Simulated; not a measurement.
# SrHg(100) (Pm-3m bulk, slab 10 Å thick): what a tunnelling microscope would see

Aim: relax SrHg(100) (Pm-3m bulk, slab 10 Å thick), then simulate its STM images at several biases.

Method: DFT PBE, scalar-relativistic, plane waves, PAW.

## 1. The starting structure

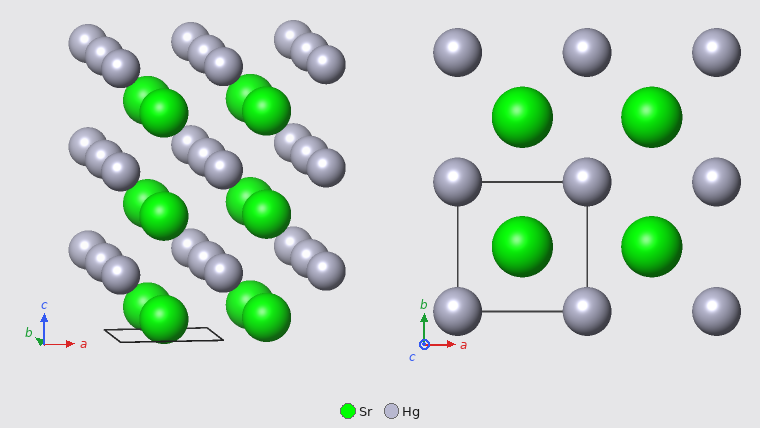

The starting structure, seen from the side (left, normal up) and from above (right) (strontium green, mercury light grey; 2×2 surface cells, with atoms on the cell's edges repeated; the outline under the slab is one cell, and the vacuum is left out).

Structure file:

```cif
data_structure
_symmetry_space_group_name_H-M 'P4mm'
_symmetry_Int_Tables_number 99
_cell_length_a 3.9550
_cell_length_b 3.9550
_cell_length_c 26.8875
_cell_angle_alpha 90.000
_cell_angle_beta 90.000
_cell_angle_gamma 90.000
_cell_volume 420.57
loop_
_atom_site_label
_atom_site_type_symbol
_atom_site_symmetry_multiplicity
_atom_site_Wyckoff_symbol
_atom_site_fract_x
_atom_site_fract_y
_atom_site_fract_z
_atom_site_occupancy
Sr1 Sr 1 b 0.50000 0.50000 0.31613 1
Hg1 Hg 1 a 0.00000 0.00000 0.38968 1
Sr2 Sr 1 b 0.50000 0.50000 0.46323 1
Hg2 Hg 1 a 0.00000 0.00000 0.53677 1
Sr3 Sr 1 b 0.50000 0.50000 0.61032 1
Hg3 Hg 1 a 0.00000 0.00000 0.68387 1
```

Slab cut from the bulk at the bulk's listed lattice constants, lower half held.

## 2. Relaxing the atoms

input.yaml

```yaml
crystal:
  lattice:
    - [3.955, 0.0, 0.0]
    - [0.0, 3.955, 0.0]
    - [0.0, 0.0, 26.887499739]
  atoms:
    - { symbol: Sr, position: [0.5, 0.5, 0.3161320347] }
    - { symbol: Hg, position: [0.0, 0.0, 0.3896792167] }
    - { symbol: Sr, position: [0.5, 0.5, 0.463226409] }
    - { symbol: Hg, position: [0.0, 0.0, 0.536773591] }
    - { symbol: Sr, position: [0.5, 0.5, 0.6103207833] }
    - { symbol: Hg, position: [0.0, 0.0, 0.6838679653] }
basis:
  ecutwfc: 420.0
  fft_grid_basis: typed
kpoints:
  mp_grid: { grid: [7, 7, 1] }
hamiltonian:
  xc: pbe
  pseudopotentials: { kind: paw }
scf:
  occupations: { method: gaussian, width: 0.1 }
output:
  forces: true
  eigenvalues: true
efield:
  axis: 3
  dipole_correction: true
  ramp_width: 0.04
relax:
  adjacent_minimum: "off"
  f_tol: 0.04
  max_steps: 40
  constraints: [{ sites: [0, 1, 2] }]
```

Run with:

```sh
> dft run input.yaml --threads 1 --pin off --max-ram 2211MiB --backend cpu --events-out ev --progress --plain --runs-dir out
```

Log, shortened:

```text
Warning: RAYON_NUM_THREADS=1 ignored (pool sized by the plan → 1); use --threads N
[...]
Pseudopotentials: kind: paw
Pseudopotential: Sr, paw, valence charge 10, recommended cutoff 420 eV (normal), Sr.paw
Pseudopotential: Hg, paw, valence charge 20, recommended cutoff 420 eV (normal), Hg.paw
Functional definition: PBE
[...]
Crystal: 6 atoms, lattice volume = 420.575 Å³
Basis set: ecut = 420 eV, 8305 PW (Γ), exchange–correlation on 54×54×360 points (8 copies of the dense FFT grid, shifted against one another)
Bands: 54, of which v1, the nominal top of the filled ones, is band 45 counted from 1 (44 counted from 0)
Symmetry: 8 space group operations
Space group: P4mm (ITA 99), of the structure as read, at distance tolerance 7.5e-5 Å
k-points: 10 of 49
[...]
SCF iter   1: F=—  HF=-52075.033320 eV  |F-HF|=—  |Δ(HF+E_count)|=         —  Δρ=2.14e-3  dr2=5.57e-1  ethr=1.77e-3  p=-0.094 e·Å  D=-4.06e-2 V/Å  ΔV_dip=1.09 eV  dr2_dipole=3.79e-2  V_vac-E_F(+/−)=3.79/2.70 eV  ⟨swp⟩=14.5  Hψ=3083  notcnv=0
[...]
relax step   1: F+E_penalty+E_count = -52075.01300827 eV  Δ(F+E_penalty+E_count) = +0.000e0 eV  max|allowed force component| = 5.723e-2 eV/Å  Δτ_max = 0.0000 Å  (6 SCF iters, dr2 threshold 4.00e-5 eV, accepted)
[...]
relax step   2: F+E_penalty+E_count = -52075.01549461 eV  Δ(F+E_penalty+E_count) = -2.486e-3 eV  max|allowed force component| = 3.752e-2 eV/Å  Δτ_max = 0.0593 Å  (8 SCF iters, accepted)
SCF converged after 8 iterations
Free energy (F): -52075.015495 eV
[...]
E sigma→0 (E₀):  -52075.000861 eV
Entropy (-TS):   -0.029268 eV (-4.878 meV/atom)
Fermi energy:    2.933840 eV
Dipole field:    D = -0.035340 V/Å  (p = -0.082139 e·Å, saw-weighted, corrected)
Work function:   Φ+ = 3.7536 eV   Φ− = 2.8033 eV
Levels:          The Fermi level and band energies are counted from a zero that moves with the ramp; work functions are not
[...]
--- Forces (eV/Å), atoms counted from 1 ---
  atom   1  Sr    -0.00000000     0.00000000     0.07589608
  atom   2  Hg     0.00000000     0.00000000    -0.20734726
  atom   3  Sr    -0.00000000     0.00000000     0.12928960
  atom   4  Hg    -0.00000000     0.00000000    -0.01392674
  atom   5  Sr    -0.00000000     0.00000000    -0.02146101
  atom   6  Hg     0.00000000     0.00000000     0.03752343
[...]
--- Band table (eV; the first three rows and the last of 10) ---
[...]
--- Relaxed structure (2 steps of the walk, 2 accepted, 0 SCFs on fresh bases) ---
  F+E_penalty+E_count = -52075.01549461 eV   max|allowed force component| = 3.752e-2 eV/Å
  atoms:
    - { symbol: Sr, position: [0.49999999999999994, 0.49999999999999994, 0.31613203469999995] }
    - { symbol: Hg, position: [0.0, 0.0, 0.38967921669999994] }
    - { symbol: Sr, position: [0.49999999999999994, 0.49999999999999994, 0.46322640899999995] }
    - { symbol: Hg, position: [4.869607950410204e-35, 0.0, 0.5374082123516042] }
    - { symbol: Sr, position: [0.49999999999999994, 0.49999999999999994, 0.6119662489178547] }
    - { symbol: Hg, position: [4.869607950410204e-35, 0.0, 0.6860720632901578] }
```

Wall time 90 s (1 thread of Arm Neoverse N1, shared host); peak memory 0.57 GiB.

Relaxation path:

| step | energy from step 1 (eV/cell) | largest force component (eV/Å) |
| --- | --- | --- |
| 1 | 0.0000 | 0.0572 |
| 2 | -0.0025 | 0.0375 |

Step 1 is the start.

The cell repeats along c, and a dipole correction in the vacuum removes the field between the copies.

Atoms 1, 2, 3 (counted from 1; the input counts from 0) are held at their places.

From the log: work function 3.75 eV (top face), 2.80 eV (bottom face); dipole along +c -0.082 e·Å per cell.

## 3. Densities by energy window

The windows are in eV from the zero of bias; a denser mesh resolves them.

input.yaml

```yaml
crystal:
  lattice:
    - [3.955, 0.0, 0.0]
    - [0.0, 3.955, 0.0]
    - [0.0, 0.0, 26.887499739]
  atoms:
    - { symbol: Sr, position: [0.5, 0.5, 0.3161320347] }
    - { symbol: Hg, position: [0.0, 0.0, 0.3896792167] }
    - { symbol: Sr, position: [0.5, 0.5, 0.463226409] }
    - { symbol: Hg, position: [0.0, 0.0, 0.5374082124] }
    - { symbol: Sr, position: [0.5, 0.5, 0.6119662489] }
    - { symbol: Hg, position: [0.0, 0.0, 0.6860720633] }
basis:
  ecutwfc: 420.0
  fft_grid_basis: typed
kpoints:
  mp_grid: { grid: [15, 15, 1] }
hamiltonian:
  xc: pbe
  pseudopotentials: { kind: paw }
scf:
  occupations: { method: gaussian, width: 0.1 }
output:
  forces: true
  eigenvalues: true
  band_densities:
    - { e_range: [-2.0, -1.0] }
    - { e_range: [-1.0, -0.5] }
    - { e_range: [-0.5, -0.25] }
    - { e_range: [-0.25, 0.0] }
    - { e_range: [0.0, 0.25] }
    - { e_range: [0.25, 0.5] }
    - { e_range: [0.5, 1.0] }
    - { e_range: [1.0, 1.5] }
  band_residual_tolerance: 1.0e-05
  write_potential: true
  elf: true
  write_density: true
  volumetric_format: npy
efield:
  axis: 3
  dipole_correction: true
  ramp_width: 0.04
checkpoint:
  read: start.run
  write: ck
  compress: false
  write_wavefunctions: false
  write_every: 100000
```

Run with:

```sh
> dft run input.yaml --threads 1 --pin off --max-ram 2211MiB --backend cpu --events-out ev --progress --plain --runs-dir out
```

Log:

```text
Warning: RAYON_NUM_THREADS=1 ignored (pool sized by the plan → 1); use --threads N
Engine: dft, aarch64-unknown-linux-gnu
Pseudopotentials: kind: paw
Pseudopotential: Sr, paw, valence charge 10, recommended cutoff 420 eV (normal), Sr.paw
Pseudopotential: Hg, paw, valence charge 20, recommended cutoff 420 eV (normal), Hg.paw
Functional definition: PBE
  parameter kappa = 0.804
  parameter beta = 0.06672455060314922
  exchange = pbe_x(kappa = kappa, mu = beta*pi^2/3)
  correlation = pbe_c(beta = beta)
Crystal: 6 atoms, lattice volume = 420.575 Å³
Basis set: ecut = 420 eV, 8305 PW (Γ), exchange–correlation on 54×54×360 points (8 copies of the dense FFT grid, shifted against one another)
Bands: 54, of which v1, the nominal top of the filled ones, is band 45 counted from 1 (44 counted from 0)
Symmetry: 8 space group operations
Space group: P4mm (ITA 99), of the structure as read, at distance tolerance 7.5e-5 Å
k-points: 36 of 225
Non-local potential: Sr, projectors of the file, l = 0: 3, l = 1: 2, l = 2: 2
Non-local potential: Hg, projectors of the file, l = 0: 3, l = 1: 2, l = 2: 2, l = 3: 1
PAW form: soft (Blöchl's): semilocal exchange-correlation on the pseudo side does not see the compensation charge
PAW one-centre angular grid: Sr, 110 points (default); XC on 64 Gauss nodes
PAW one-centre angular grid: Hg, 590 points (default); XC on 64 Gauss nodes
Initial density: read from a saved state, or passed on in memory by an earlier SCF of this step, an earlier step, the calling program or the single point that the run made first
Stability of the state it starts from, as read at its close in the unpolarized treatment: not read negative (Ritz values of 1 − χ₀K, real part plus size of imaginary part, from 1.1 to 1.5, by its mixing steps under the symmetry group of the SCF that read it)
Initial wavefunctions: pseudopotential atomic-orbital guess
Functional: x = pbe(κ = 0.804, μ = 0.2195149727645171), c = pbe(β = 0.06672455060314922)
iter 1 solved again at ethr=9.67e-5 eV; its pass at ethr=3.10e-3 eV (dr2=8.70e-2 eV) is discarded
SCF iter   1: F=—  HF=-52075.048629 eV  |F-HF|=—  |Δ(HF+E_count)|=         —  Δρ=6.91e-4  dr2=7.77e-2  ethr=9.67e-5  p=-0.082 e·Å  D=-3.54e-2 V/Å  ΔV_dip=0.95 eV  dr2_dipole=2.87e-2  V_vac-E_F(+/−)=3.72/2.77 eV  ⟨swp⟩=2.1  Hψ=13272  notcnv=0
efield: sawtooth ramp at fractional position 0.9800 (handed on by an earlier solve), width 0.0400; the density the first Hamiltonian is built on has a dipole p = -0.082 e·Å; the dipole correction subtracts the counter field D = -3.54e-2 V/Å, which shifts the + side's vacuum level by +0.95 eV against the − side's; the planar-averaged density in the ramp window peaks in size at 2.4e-6 e/Å³
preconditioner: auto → LDOS  [metal: Δε(μ)=0.031 eV  Ē_g=11.160 eV  σ=0.100 eV  W_gap=0.17  n_scr=62 (ndim 8)  ℏωp=14.0 eV  f_vac=0.497  D(μ)=4.26/eV (n_scr^D=10)  β→1.0]
SCF iter   2: F=—  HF=-52075.045902 eV  |F-HF|=—  |Δ(HF+E_count)|=   2.73e-3  Δρ=2.18e-4  dr2=5.24e-3  ethr=8.64e-5  p=-0.080 e·Å  D=-3.46e-2 V/Å  ΔV_dip=0.93 eV  dr2_dipole=3.54e-3  V_vac-E_F(+/−)=3.71/2.78 eV  ⟨swp⟩=1.1  Hψ=1946  notcnv=0
SCF iter   3: F=—  HF=-52075.045905 eV  |F-HF|=—  |Δ(HF+E_count)|=   2.83e-6  Δρ=8.51e-5  dr2=2.28e-4  ethr=5.82e-6  p=-0.082 e·Å  D=-3.54e-2 V/Å  ΔV_dip=0.95 eV  dr2_dipole=7.28e-5  V_vac-E_F(+/−)=3.72/2.77 eV  ⟨swp⟩=1.1  Hψ=1955  notcnv=0
SCF iter   4: F=—  HF=-52075.045924 eV  |F-HF|=—  |Δ(HF+E_count)|=   1.92e-5  Δρ=5.74e-5  dr2=5.10e-5  ethr=2.53e-7  p=-0.081 e·Å  D=-3.49e-2 V/Å  ΔV_dip=0.94 eV  dr2_dipole=2.67e-5  V_vac-E_F(+/−)=3.72/2.78 eV  ⟨swp⟩=2.0  Hψ=2720  notcnv=0
SCF iter   5: F=—  HF=-52075.046244 eV  |F-HF|=—  |Δ(HF+E_count)|=   3.20e-4  Δρ=1.26e-5  dr2=2.76e-6  ethr=5.66e-8  p=-0.081 e·Å  D=-3.50e-2 V/Å  ΔV_dip=0.94 eV  dr2_dipole=1.89e-6  V_vac-E_F(+/−)=3.72/2.78 eV  ⟨swp⟩=2.0  Hψ=2625  notcnv=0
SCF iter   6: F=—  HF=-52075.046244 eV  |F-HF|=—  |Δ(HF+E_count)|=   5.55e-8  Δρ=5.06e-6  dr2=1.69e-7  ethr=3.07e-9  p=-0.082 e·Å  D=-3.51e-2 V/Å  ΔV_dip=0.94 eV  dr2_dipole=1.58e-8  V_vac-E_F(+/−)=3.72/2.78 eV  ⟨swp⟩=2.0  Hψ=3014  notcnv=0
SCF iter   7: F=-52075.046244 eV  HF=-52075.046244 eV  |F-HF|=5.35e-8  |Δ(HF+E_count)|=   2.59e-8  Δρ=2.15e-6  dr2=6.12e-8  ethr=1.11e-10  p=-0.082 e·Å  D=-3.51e-2 V/Å  ΔV_dip=0.94 eV  dr2_dipole=1.25e-8  V_vac-E_F(+/−)=3.72/2.78 eV  ⟨swp⟩=22.6  Hψ=19302  notcnv=0
SCF 1 converged in 7 iterations: F = -52075.046244 eV  dr2 = 6.12e-8
NSCF: frozen V_eff on 28 k-points
efield: sawtooth ramp at fractional position 0.9800 (kept from the solve that this one continues, or follows in the run), width 0.0400; the density the first Hamiltonian is built on has a dipole p = -0.082 e·Å; the dipole correction subtracts the counter field D = -3.51e-2 V/Å, which shifts the + side's vacuum level by +0.94 eV against the − side's; the planar-averaged density in the ramp window peaks in size at 2.4e-6 e/Å³
WARN: The output density's exchange-correlation potential varies sharply where the density is thin. Do not read a vacuum level from v_tot or v_xc, or from such a field of the output density. On a cell that repeats whose density bears no net charge and no dipole along the vacuum's axis use v_es (v_loc + v_h of the components); under efield.dipole_correction with no amplitude use v_es + v_field, which holds any external_charges[].barrier, or the levels of the report's work_function block, which leave it out; under a non-zero efield.amplitude the vacuum is tilted and has no level; on a cell that repeats and bears such a dipole with no correction it is tilted too, and efield.dipole_correction with no amplitude gives each side of its ramp a level where efield: is served; in a cell that repeats whose density bears a net charge (total_charge, or a fill off its count) it is curved and has none; of a slab under crystal.periodic whose density bears no net charge use v_es, which has a level on each side, short of where the two are joined; of another it falls or rises all the way out and has none; of a slab beside external_charges read slab_vacuum_level instead, which it has where they leave it neutral. The grid or the basis barely resolves most such structure, and the values can differ between equally converged runs; as a rule a tighter scf.convergence.dr2_threshold does not remove it. Where the density itself ripples (under the LDA too) a higher basis.ecutwfc lessens it. The files hold the spikes' plane waves up to the density's cutoff. Files: v_tot_of_output_density and the like, and their columns of v_z.tsv (output.write_potential); v_xc_of_output_density and the like, and their columns of v_comp_z.tsv (output.write_potential_components). Measured: with its Gaussian average of σ = 0.25 Å subtracted twice, the exchange-correlation potential is over 0.1 eV at 775 of the grid points where the equally averaged density (valence and model cores) is under 1e-3 e/Å³, and 0.545 eV at the most among them, at an averaged density of 3.8e-8 e/Å³. The input density's (outcome.potential() and, of a run that writes arrays, v_tot and v_xc) is over 0.1 eV, so measured, at 2 points of its own thin density, 0.147 eV at the most. See output.write_potential in the manual, Limitations
SCF converged after 7 iterations
Free energy (F): -52075.046244 eV
Harris-Foulkes:  -52075.046244 eV  (|F-HF|=5.35e-8)
Internal energy: -52075.024831 eV  (E = F + TS)
E sigma→0 (E₀):  -52075.035537 eV
Entropy (-TS):   -0.021414 eV (-3.569 meV/atom)
Fermi energy:    2.965481 eV
Dipole field:    D = -0.035204 V/Å  (p = -0.081822 e·Å, saw-weighted, corrected)
Work function:   Φ+ = 3.7218 eV   Φ− = 2.7753 eV
Levels:          The Fermi level and band energies are counted from a zero that moves with the ramp; work functions are not
--- Per-component energies (eV) ---
  E_band       = -2359.411896
  E_kinetic    = 2544.264594
  E_local      = -77655.549425  (includes V_loc(G=0)·N_el)
  E_nonlocal   = 819.807756
  E_hartree    = 37325.101302
  E_xc         = -1180.514997
  E_vxc        = -1271.842115  (∫ρ·V_xc dr)
  E_paw        = -37916.527797  (= ΣΔE_a)
  E_vpaw       = -1447.396054  (= ΣTr[D̂ρ^β])
  E_aug_tail   = 0.002782  (compensation charges beyond the density's cutoff)
  E_efield     = 0.001440  (sawtooth field / dipole correction)
  E_vefield    = 1.116427  (∫n·V_field dr)
  E_ewald      = 23988.389514
  E_smearing   = -0.021414  (= −TS)
  E_closure    = 0.000000  (closes the sum)
  Σ components = -52075.046244   (vs F -52075.046244, Δ=0.00e0)
--- Forces (eV/Å), atoms counted from 1 ---
  atom   1  Sr    -0.00000000     0.00000000     0.11932181
  atom   2  Hg     0.00000000     0.00000000    -0.21606288
  atom   3  Sr     0.00000000     0.00000000     0.02945794
  atom   4  Hg     0.00000000     0.00000000     0.02963658
  atom   5  Sr     0.00000000     0.00000000     0.01619031
  atom   6  Hg    -0.00000000     0.00000000     0.02142614
  max |Σ_I F_I| component: 3.01e-5 eV/Å
--- Band table (eV; the first three rows and the last of 36) ---
  k-point 0: bands = ["-112.2982", "-112.2730", "-112.2586", "-60.7387", "-60.7330", "-60.7330", "-60.6933", "-60.6875", "-60.6875", "-60.6732", "-60.6732", "-60.6707", "-33.5455", "-33.1430", "-32.8073", "-15.6217", "-15.4212", "-15.4212", "-15.2013", "-15.0724", "-15.0724", "-14.8713", "-14.7359", "-14.7359", "-4.3770", "-4.3294", "-4.3283", "-4.2967", "-4.2252", "-4.1218", "-4.1103", "-4.1103", "-4.0644", "-4.0644", "-4.0500", "-4.0295", "-4.0295", "-4.0083", "-3.9935", "-3.5956", "-2.9525", "-2.0568", "0.7261", "2.0192", "3.2854", "4.1294", "4.1743", "4.3190", "4.6450", "5.3714", "5.3714", "5.4329", "5.7378", "5.9230"]
  k-point 1: bands = ["-112.2982", "-112.2730", "-112.2586", "-60.7387", "-60.7331", "-60.7330", "-60.6933", "-60.6876", "-60.6875", "-60.6732", "-60.6732", "-60.6707", "-33.5449", "-33.1424", "-32.8067", "-15.6205", "-15.4313", "-15.4203", "-15.1997", "-15.0834", "-15.0714", "-14.8699", "-14.7469", "-14.7349", "-4.3682", "-4.3241", "-4.3173", "-4.2880", "-4.2178", "-4.1211", "-4.1136", "-4.1117", "-4.0742", "-4.0669", "-4.0538", "-4.0359", "-4.0297", "-4.0118", "-3.9992", "-3.5432", "-2.9088", "-2.0330", "0.7881", "2.0570", "3.3116", "4.1505", "4.1823", "4.3123", "4.6287", "5.2365", "5.3497", "5.4155", "5.7645", "5.9082"]
  k-point 2: bands = ["-112.2982", "-112.2730", "-112.2586", "-60.7387", "-60.7332", "-60.7330", "-60.6933", "-60.6877", "-60.6875", "-60.6733", "-60.6732", "-60.6707", "-33.5433", "-33.1407", "-32.8050", "-15.6169", "-15.4598", "-15.4179", "-15.1952", "-15.1143", "-15.0686", "-14.8660", "-14.7779", "-14.7321", "-4.3502", "-4.3080", "-4.2875", "-4.2682", "-4.1925", "-4.1489", "-4.1159", "-4.1003", "-4.0881", "-4.0746", "-4.0634", "-4.0518", "-4.0324", "-4.0214", "-4.0137", "-3.3887", "-2.7805", "-1.9621", "0.9695", "2.1647", "3.3803", "4.1055", "4.1696", "4.2382", "4.5538", "4.9707", "5.1905", "5.5410", "5.8052", "5.8789"]
  k-point 35: bands = ["-112.2982", "-112.2730", "-112.2586", "-60.7386", "-60.7337", "-60.7337", "-60.6932", "-60.6883", "-60.6883", "-60.6739", "-60.6739", "-60.6706", "-33.5199", "-33.1162", "-32.7805", "-15.6156", "-15.6153", "-15.5700", "-15.2788", "-15.2784", "-15.1396", "-14.9428", "-14.9425", "-14.8143", "-4.3310", "-4.2798", "-4.2264", "-4.2204", "-4.2155", "-4.1939", "-4.1853", "-4.1851", "-4.1588", "-4.1583", "-4.0271", "-3.8869", "-3.8606", "-3.7894", "-3.7741", "-1.0939", "-0.6277", "0.1563", "2.2524", "2.2838", "2.5444", "2.6333", "2.6980", "3.2954", "3.3233", "4.3171", "4.7558", "5.2247", "5.2717", "5.6738"]
--- Band densities, each state counted as filled ---
  window                                       electrons  max residual (eV)  cut levels
  e_range: [-2, -1]                             1.457778             1.5e-9           0
  e_range: [-1, -0.5]                           1.857778             2.9e-9           0
  e_range: [-0.5, -0.25]                        1.493333             3.5e-9           0
  e_range: [-0.25, 0]                           0.995556             3.6e-9           0
  e_range: [0, 0.25]                            0.924444             4.2e-6           0
  e_range: [0.25, 0.5]                          1.537778             3.3e-6           0
  e_range: [0.5, 1]                             1.955556             3.4e-6           0
  e_range: [1, 1.5]                             3.511111             3.6e-6           0
```

It took 5.6 min on 1 thread of Arm Neoverse N1, shared host; peak memory 0.92 GiB.

This gives work function 3.72 eV (top face), 2.78 eV (bottom face); dipole along +c -0.082 e·Å per cell.

band_densities.tsv:

```
# window	n_electrons	max_residual_ev	n_cut_levels
# fermi_ev = 2.965481
# range_zeros_ev = 2.965481
# range_zeros_ev: from where a range's energies are measured, in spin up and in spin down where the run solves two channels
e_range_-2_-1	1.457778	1.523e-9	0
e_range_-1_-0.5	1.857778	2.871e-9	0
e_range_-0.5_-0.25	1.493333	3.523e-9	0
e_range_-0.25_0	0.995556	3.586e-9	0
e_range_0_0.25	0.924444	4.232e-6	0
e_range_0.25_0.5	1.537778	3.276e-6	0
e_range_0.5_1	1.955556	3.369e-6	0
e_range_1_1.5	3.511111	3.636e-6	0
```

[end of part 1 of 2]
